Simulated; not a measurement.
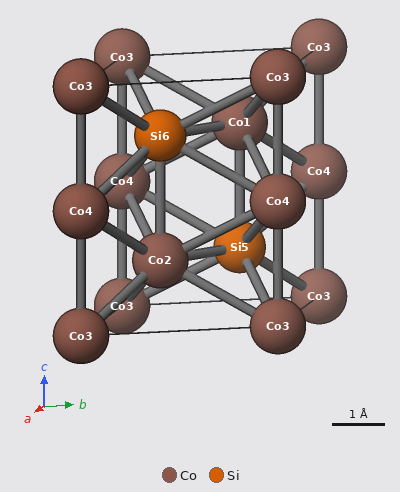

Fig. 1: The starting structure (ball-and-stick view of the cell of the calculation, seen slightly off an axis; atoms are numbered from 1 in the order of the input). Near neighbours in the crystal (not all of them lie inside the picture): Co has 6 Co at 2.62 Å and 5 Si at 2.32 to 2.44 Å; Co has 8 Co at 2.44 to 2.62 Å and 6 Si at 2.62 Å; Si has 11 Co at 2.32 to 2.62 Å.

**Run report: Co2Si, geometry relaxation (part 1 of 2)**

System: Co2Si (6 atoms in the cell).
Method: DFT PBEsol, scalar-relativistic, plane waves, PAW, no spin polarisation.

The structure was made by swapping elements on the sites of another compound; it need not be a known phase. It belongs to a series of runs on one base structure; here: Sn -> Si on all its sites, cell and atoms relaxed. Figures and captions count atoms from 1; the log counts them from 0 in places.

## Output
```
Engine: dft, x86_64-unknown-linux-gnu
Pseudopotentials: kind: paw
Pseudopotential: Co, paw, valence charge 17, recommended cutoff 420 eV (normal), Co.paw
Pseudopotential: Si, paw, valence charge 4, recommended cutoff 420 eV (normal), Si.paw
Functional definition: PBEsol
  exchange = pbesol_x
  correlation = pbesol_c
Crystal: 6 atoms, lattice volume = 68.422 Å³
Basis set: ecut = 420 eV, 1361 PW (Γ), exchange–correlation on 54×54×72 points (8 copies of the dense FFT grid, shifted against one another)
Bands: 46, of which v1, the nominal top of the filled ones, is band 38 counted from 1 (37 counted from 0)
Symmetry: 24 space group operations
Space group: P63/mmc (ITA 194), of the structure as read, at distance tolerance 4.1e-5 Å
k-points: 21 of 144
Non-local potential: Co, projectors of the file, l = 0: 3, l = 1: 2, l = 2: 3, l = 3: 1
Non-local potential: Si, projectors of the file, l = 0: 2, l = 1: 2, l = 2: 2
PAW form: soft (Blöchl's): semilocal exchange-correlation on the pseudo side does not see the compensation charge
PAW frozen core: Co, regenerated for the run's functional, and the local potential with it (the file was generated under x = pbe(κ = 0.804, μ = 0.2195149727645171), c = pbe(β = 0.06672455060314922))
PAW frozen core: Si, regenerated for the run's functional, and the local potential with it (the file was generated under x = pbe(κ = 0.804, μ = 0.2195149727645171), c = pbe(β = 0.06672455060314922))
PAW one-centre angular grid: Co, 590 points (default); XC on 64 Gauss nodes
PAW one-centre angular grid: Si, 110 points (default); XC on 64 Gauss nodes
Initial density: superposition of atomic densities (neutral atoms: chi_scale 0, normalization atom), corrected by the library's trained network
Initial wavefunctions: pseudopotential atomic-orbital guess
Functional: x = pbesol(κ = 0.804, μ = 0.12345679012345678), c = pbesol(β = 0.046)
SCF iter   1: F=—  HF=-21617.213716 eV  |F-HF|=—  |Δ(HF+E_count)|=         —  Δρ=2.15e-2  dr2=1.57e-1  ethr=1.77e-3  ⟨swp⟩=5.7  Hψ=3527  notcnv=0
preconditioner: auto → Kerker (q_TF=auto, 2.776 Å⁻¹)  [metal: Δε(μ)=0.024 eV  Ē_g=5.561 eV  σ=0.100 eV  W_gap=0.13  n_scr=22 (ndim 8)  ℏωp=29.8 eV  f_vac=0.000  D(μ)=6.09/eV (n_scr^D=72)]
SCF iter   2: F=—  HF=-21617.189291 eV  |F-HF|=—  |Δ(HF+E_count)|=   2.44e-2  Δρ=5.45e-3  dr2=9.58e-3  ethr=2.07e-4  ⟨swp⟩=2.8  Hψ=1631  notcnv=0  defer=37
SCF iter   3: F=—  HF=-21617.187908 eV  |F-HF|=—  |Δ(HF+E_count)|=   1.38e-3  Δρ=1.51e-3  dr2=7.55e-4  ethr=1.26e-5  ⟨swp⟩=2.1  Hψ=1552  notcnv=0  defer=37
SCF iter   4: F=—  HF=-21617.187689 eV  |F-HF|=—  |Δ(HF+E_count)|=   2.19e-4  Δρ=3.29e-4  dr2=7.33e-5  ethr=9.94e-7  ⟨swp⟩=2.0  Hψ=1276  notcnv=0  defer=37
SCF iter   5: F=—  HF=-21617.187700 eV  |F-HF|=—  |Δ(HF+E_count)|=   1.12e-5  Δρ=2.15e-4  dr2=2.10e-5  ethr=9.64e-8  ⟨swp⟩=2.0  Hψ=1323  notcnv=0  defer=37
SCF iter   6: F=—  HF=-21617.187696 eV  |F-HF|=—  |Δ(HF+E_count)|=   4.28e-6  Δρ=7.93e-5  dr2=3.03e-6  ethr=2.76e-8  ⟨swp⟩=2.0  Hψ=1224  notcnv=0  defer=37
SCF iter   7: F=—  HF=-21617.187696 eV  |F-HF|=—  |Δ(HF+E_count)|=   2.24e-7  Δρ=2.19e-5  dr2=1.64e-7  ethr=3.99e-9  ⟨swp⟩=2.3  Hψ=1687  notcnv=0  defer=37
SCF iter   8: F=-21617.187696 eV  HF=-21617.187696 eV  |F-HF|=1.00e-8  |Δ(HF+E_count)|=   3.41e-8  Δρ=4.80e-6  dr2=1.08e-8  ethr=1.32e-10  ⟨swp⟩=8.1  Hψ=3656  notcnv=0
SCF 1 converged in 8 iterations: F = -21617.187696 eV  dr2 = 1.08e-8
  greatest PAW one-centre occupation: 1.001 electrons in one spin orbital (limit 2), on the Co atom at site 1 (counted from 0), in its partial waves of l = 1
relax step   1: F+E_penalty+E_count = -21617.18769563 eV  Δ(F+E_penalty+E_count) = +0.000e0 eV  max|allowed force component| = 9.406e-17 eV/Å  Δτ_max = 0.0000 Å  P = -20.866 GPa  Ω = 68.422 Å³  (8 SCF iters, dr2 threshold 1.00e-7 eV, accepted)
Crystal: 6 atoms, lattice volume = 64.179 Å³
Basis set: ecut = 420 eV, 1265 PW (Γ), exchange–correlation on 54×54×72 points (8 copies of the dense FFT grid, shifted against one another)
Initial density: handed on by an earlier stage of this run
Initial wavefunctions: those handed on with the density
iter 1 solved again at ethr=1.85e-4 eV; its pass at ethr=3.10e-3 eV (dr2=1.41e-1 eV) is discarded
SCF iter   1: F=—  HF=-21617.661449 eV  |F-HF|=—  |Δ(HF+E_count)|=         —  Δρ=1.81e-2  dr2=1.49e-1  ethr=1.85e-4  ⟨swp⟩=1.0  Hψ=4194  notcnv=0
preconditioner: auto → Kerker (q_TF=auto, 2.806 Å⁻¹)  [metal: Δε(μ)=0.015 eV  Ē_g=6.006 eV  σ=0.100 eV  W_gap=0.08  n_scr=22 (ndim 8)  ℏωp=30.7 eV  f_vac=0.000  D(μ)=5.95/eV (n_scr^D=72)]
SCF iter   2: F=—  HF=-21617.645924 eV  |F-HF|=—  |Δ(HF+E_count)|=   1.55e-2  Δρ=6.12e-3  dr2=2.07e-2  ethr=1.85e-4  ⟨swp⟩=2.0  Hψ=1062  notcnv=0
SCF iter   3: F=—  HF=-21617.643688 eV  |F-HF|=—  |Δ(HF+E_count)|=   2.24e-3  Δρ=1.63e-3  dr2=1.60e-3  ethr=2.73e-5  ⟨swp⟩=1.3  Hψ=974  notcnv=0
SCF iter   4: F=—  HF=-21617.643718 eV  |F-HF|=—  |Δ(HF+E_count)|=   2.93e-5  Δρ=8.65e-4  dr2=3.27e-4  ethr=2.11e-6  ⟨swp⟩=2.0  Hψ=1323  notcnv=0
SCF iter   5: F=—  HF=-21617.643674 eV  |F-HF|=—  |Δ(HF+E_count)|=   4.34e-5  Δρ=2.80e-4  dr2=3.48e-5  ethr=4.31e-7  ⟨swp⟩=2.4  Hψ=1435  notcnv=0
SCF iter   6: F=—  HF=-21617.643675 eV  |F-HF|=—  |Δ(HF+E_count)|=   4.08e-7  Δρ=7.83e-5  dr2=2.77e-6  ethr=4.58e-8  ⟨swp⟩=1.4  Hψ=1108  notcnv=0
SCF iter   7: F=-21617.643674 eV  HF=-21617.643674 eV  |F-HF|=1.99e-7  |Δ(HF+E_count)|=   5.16e-7  Δρ=2.13e-5  dr2=1.95e-7  ethr=7.89e-10  ⟨swp⟩=5.0  Hψ=4016  notcnv=0
SCF 2 converged in 7 iterations: F = -21617.643674 eV  dr2 = 1.95e-7
relax step   2: F+E_penalty+E_count = -21617.64367399 eV  Δ(F+E_penalty+E_count) = -4.560e-1 eV  max|allowed force component| = 8.327e-17 eV/Å  Δτ_max = 0.0000 Å  P = -8.809 GPa  Ω = 64.179 Å³  energy of the carried Pulay correction = +3.446e-3 eV  (7 SCF iters, dr2 threshold 6.00e-7 eV, accepted)
Crystal: 6 atoms, lattice volume = 61.343 Å³
Basis set: ecut = 420 eV, 1193 PW (Γ), exchange–correlation on 54×54×72 points (8 copies of the dense FFT grid, shifted against one another)
iter 1 solved again at ethr=1.26e-4 eV; its pass at ethr=3.10e-3 eV (dr2=9.56e-2 eV) is discarded
SCF iter   1: F=—  HF=-21617.733145 eV  |F-HF|=—  |Δ(HF+E_count)|=         —  Δρ=1.48e-2  dr2=1.01e-1  ethr=1.26e-4  ⟨swp⟩=1.6  Hψ=4286  notcnv=0
preconditioner: auto → Kerker (q_TF=auto, 2.827 Å⁻¹)  [metal: Δε(μ)=0.016 eV  Ē_g=6.326 eV  σ=0.100 eV  W_gap=0.09  n_scr=22 (ndim 8)  ℏωp=31.4 eV  f_vac=0.000  D(μ)=5.72/eV (n_scr^D=72)]
SCF iter   2: F=—  HF=-21617.723830 eV  |F-HF|=—  |Δ(HF+E_count)|=   9.32e-3  Δρ=5.47e-3  dr2=1.66e-2  ethr=1.26e-4  ⟨swp⟩=1.3  Hψ=974  notcnv=0
SCF iter   3: F=—  HF=-21617.722200 eV  |F-HF|=—  |Δ(HF+E_count)|=   1.63e-3  Δρ=1.38e-3  dr2=1.21e-3  ethr=2.18e-5  ⟨swp⟩=1.1  Hψ=987  notcnv=0
SCF iter   4: F=—  HF=-21617.722167 eV  |F-HF|=—  |Δ(HF+E_count)|=   3.26e-5  Δρ=7.93e-4  dr2=2.52e-4  ethr=1.59e-6  ⟨swp⟩=2.2  Hψ=1453  notcnv=0
SCF iter   5: F=—  HF=-21617.722125 eV  |F-HF|=—  |Δ(HF+E_count)|=   4.19e-5  Δρ=2.98e-4  dr2=3.63e-5  ethr=3.32e-7  ⟨swp⟩=2.3  Hψ=1422  notcnv=0
SCF iter   6: F=—  HF=-21617.722125 eV  |F-HF|=—  |Δ(HF+E_count)|=   1.15e-7  Δρ=7.74e-5  dr2=2.56e-6  ethr=4.77e-8  ⟨swp⟩=1.5  Hψ=1090  notcnv=0
SCF iter   7: F=-21617.722124 eV  HF=-21617.722125 eV  |F-HF|=2.95e-7  |Δ(HF+E_count)|=   4.03e-7  Δρ=2.60e-5  dr2=2.94e-7  ethr=7.89e-10  ⟨swp⟩=5.1  Hψ=4038  notcnv=0
SCF 3 converged in 7 iterations: F = -21617.722124 eV  dr2 = 2.94e-7
relax step   3: F+E_penalty+E_count = -21617.72212450 eV  Δ(F+E_penalty+E_count) = -7.845e-2 eV  max|allowed force component| = 9.714e-17 eV/Å  Δτ_max = 0.0000 Å  P = +2.525 GPa  Ω = 61.343 Å³  energy of the carried Pulay correction = +5.882e-3 eV  (7 SCF iters, dr2 threshold 6.00e-7 eV, accepted)
Crystal: 6 atoms, lattice volume = 61.913 Å³
Basis set: ecut = 420 eV, 1217 PW (Γ), exchange–correlation on 54×54×72 points (8 copies of the dense FFT grid, shifted against one another)
iter 1 solved again at ethr=5.94e-6 eV; its pass at ethr=3.10e-3 eV (dr2=4.52e-3 eV) is discarded
SCF iter   1: F=—  HF=-21617.727404 eV  |F-HF|=—  |Δ(HF+E_count)|=         —  Δρ=3.13e-3  dr2=4.63e-3  ethr=5.94e-6  ⟨swp⟩=1.3  Hψ=4072  notcnv=0
preconditioner: auto → Kerker (q_TF=auto, 2.823 Å⁻¹)  [metal: Δε(μ)=0.031 eV  Ē_g=6.259 eV  σ=0.100 eV  W_gap=0.17  n_scr=22 (ndim 8)  ℏωp=31.3 eV  f_vac=0.000  D(μ)=5.63/eV (n_scr^D=72)]
SCF iter   2: F=—  HF=-21617.727006 eV  |F-HF|=—  |Δ(HF+E_count)|=   3.98e-4  Δρ=1.16e-3  dr2=7.66e-4  ethr=5.94e-6  ⟨swp⟩=1.0  Hψ=966  notcnv=0
SCF iter   3: F=—  HF=-21617.726946 eV  |F-HF|=—  |Δ(HF+E_count)|=   6.04e-5  Δρ=2.76e-4  dr2=4.92e-5  ethr=1.01e-6  ⟨swp⟩=1.0  Hψ=967  notcnv=0
SCF iter   4: F=—  HF=-21617.726960 eV  |F-HF|=—  |Δ(HF+E_count)|=   1.37e-5  Δρ=1.56e-4  dr2=9.66e-6  ethr=6.47e-8  ⟨swp⟩=2.2  Hψ=1421  notcnv=0
SCF iter   5: F=—  HF=-21617.726958 eV  |F-HF|=—  |Δ(HF+E_count)|=   1.50e-6  Δρ=5.76e-5  dr2=1.34e-6  ethr=1.27e-8  ⟨swp⟩=2.2  Hψ=1388  notcnv=0
SCF iter   6: F=-21617.726958 eV  HF=-21617.726958 eV  |F-HF|=1.03e-7  |Δ(HF+E_count)|=  4.00e-10  Δρ=1.66e-5  dr2=1.22e-7  ethr=7.89e-10  ⟨swp⟩=5.0  Hψ=4024  notcnv=0
SCF 4 converged in 6 iterations: F = -21617.726958 eV  dr2 = 1.22e-7
relax step   4: F+E_penalty+E_count = -21617.72695806 eV  Δ(F+E_penalty+E_count) = -4.834e-3 eV  max|allowed force component| = 9.714e-17 eV/Å  Δτ_max = 0.0000 Å  P = -0.003 GPa  Ω = 61.913 Å³  energy of the carried Pulay correction = +5.384e-3 eV  (6 SCF iters, dr2 threshold 6.00e-7 eV, accepted)
Initial wavefunctions: pseudopotential atomic-orbital guess (no wavefunctions were taken with the density)
iter 1 solved again at ethr=4.41e-7 eV; its pass at ethr=3.10e-3 eV (dr2=3.35e-4 eV) is discarded
SCF iter   1: F=—  HF=-21617.723501 eV  |F-HF|=—  |Δ(HF+E_count)|=         —  Δρ=4.83e-4  dr2=1.82e-5  ethr=4.41e-7  ⟨swp⟩=3.0  Hψ=5596  notcnv=0
preconditioner: auto → Kerker (q_TF=auto, 2.823 Å⁻¹)  [metal: Δε(μ)=0.028 eV  Ē_g=6.260 eV  σ=0.100 eV  W_gap=0.16  n_scr=22 (ndim 8)  ℏωp=31.3 eV  f_vac=0.000  D(μ)=5.65/eV (n_scr^D=72)]
SCF iter   2: F=—  HF=-21617.723520 eV  |F-HF|=—  |Δ(HF+E_count)|=   1.98e-5  Δρ=2.66e-4  dr2=6.71e-6  ethr=2.39e-8  ⟨swp⟩=1.0  Hψ=966  notcnv=0
SCF iter   3: F=—  HF=-21617.723528 eV  |F-HF|=—  |Δ(HF+E_count)|=   7.11e-6  Δρ=3.30e-5  dr2=1.80e-7  ethr=8.83e-9  ⟨swp⟩=2.0  Hψ=1050  notcnv=0
SCF iter   4: F=—  HF=-21617.723528 eV  |F-HF|=—  |Δ(HF+E_count)|=   8.24e-8  Δρ=2.29e-6  dr2=1.17e-9  ethr=2.37e-10  ⟨swp⟩=2.0  Hψ=1766  notcnv=0
iter 5 did not close the SCF: its close was put off for the readings that it lacked (scf_convergence_deferred on its scf_iter line)
SCF iter   5: F=-21617.723528 eV  HF=-21617.723528 eV  |F-HF|=3.46e-9  |Δ(HF+E_count)|=   5.40e-9  Δρ=3.55e-6  dr2=5.79e-9  ethr=1.54e-12  ⟨swp⟩=2.0  Hψ=1778  notcnv=0
SCF iter   6: F=-21617.723528 eV  HF=-21617.723528 eV  |F-HF|=1.93e-10  |Δ(HF+E_count)|=  5.86e-10  Δρ=7.20e-7  dr2=2.51e-10  ethr=1.54e-12  ⟨swp⟩=2.7  Hψ=3103  notcnv=0
SCF 5 converged in 6 iterations: F = -21617.723528 eV  dr2 = 2.51e-10
relax step   5: F+E_penalty+E_count = -21617.72352767 eV  Δ(F+E_penalty+E_count) = +3.430e-3 eV  max|allowed force component| = 1.557e-16 eV/Å  Δτ_max = 0.0000 Å  P = -0.066 GPa  Ω = 61.913 Å³  stress off target by 8.67e-2 GPa  SCF on the basis re-selected at this cell (its energy is not comparable with the rows above)  (6 SCF iters)
```

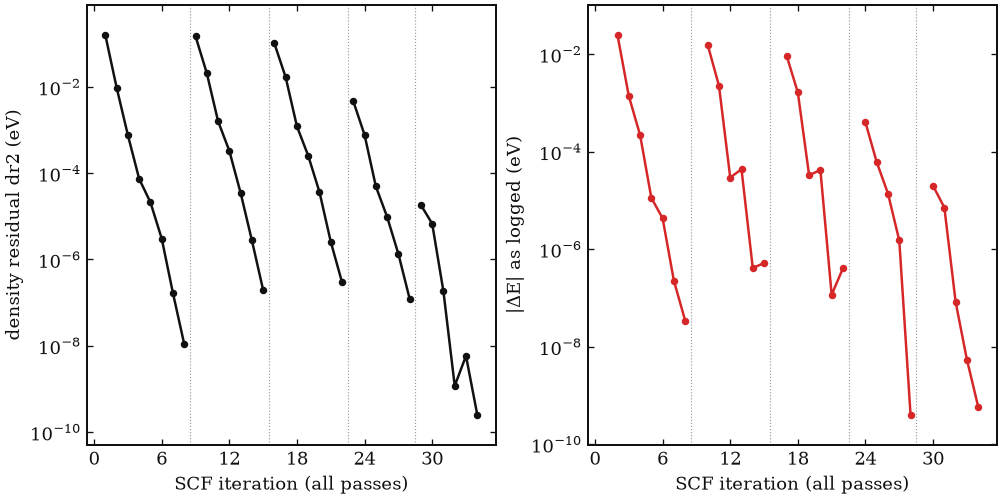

Fig. 2: Convergence of the self-consistent field: density residual dr2 and size of the energy change against the SCF iteration. The dotted lines part the SCF passes of the relaxation: geometry steps, rejected trials and re-solves on a re-selected basis. The 5 passes take 6 to 8 iterations each, 34 in all.

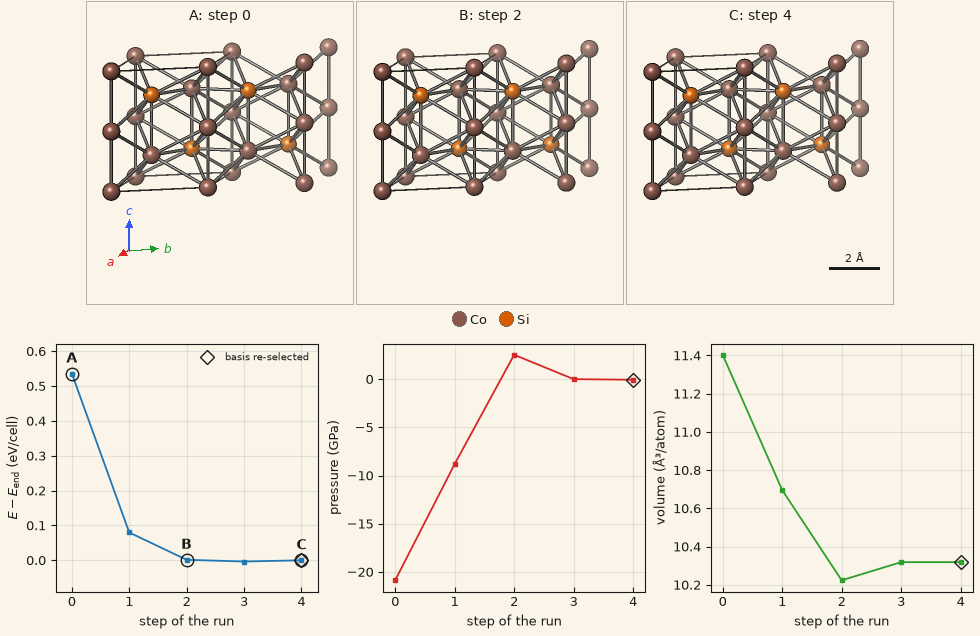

Fig. 3: Frames of the relaxation (ball-and-stick view of the cell of the calculation, repeated 1 × 2 × 1, seen slightly off an axis) above the curves, on which the letters mark them (the first geometry is step 0 here and step 1 in the log).

The PBEsol cell relaxation behind this (6 atoms in its input) took 23 s of wall time on 2 threads of AMD EPYC 7571, with a peak memory of 0.47 GiB. Launch command: `dft run input.yaml --threads 2 --pin off --max-ram 5120MiB --backend cpu --events-out ev --progress --plain --runs-dir out`. The host was shared with other jobs. The program was a development build.
